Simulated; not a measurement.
# Structure of InCl₃

InCl₃ (space group P6₃/mmc, No. 194), a = 9.695 Å and c = 3.394 Å. Cell and atoms were relaxed with PBEsol.

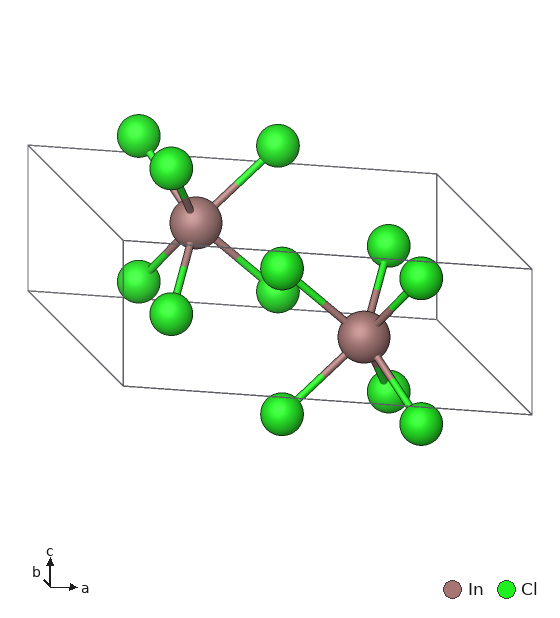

The frame is the conventional cell. Atoms beyond the cell are drawn where they complete the neighbours of those inside.

Around each In lie six Cl, at the corners of a trigonal prism, 2.55 Å away. The InCl₆ trigonal prisms share faces with one another. Each Cl is bound to two In. The bonds drawn link the atoms into chains.

The conventional cell holds 2 formula units in 276.3 Å³, which makes a density of 2.66 g/cm³. The structure is taken as given: this run doesn't tell whether it is the form that the compound takes at room conditions.

Cost of the run (cell relaxation, PBEsol, InCl3, 8 atoms, k-mesh 3×3×6, cutoff 420 eV): 13 s of wall time on 4 threads of Arm Neoverse V2, shared host.
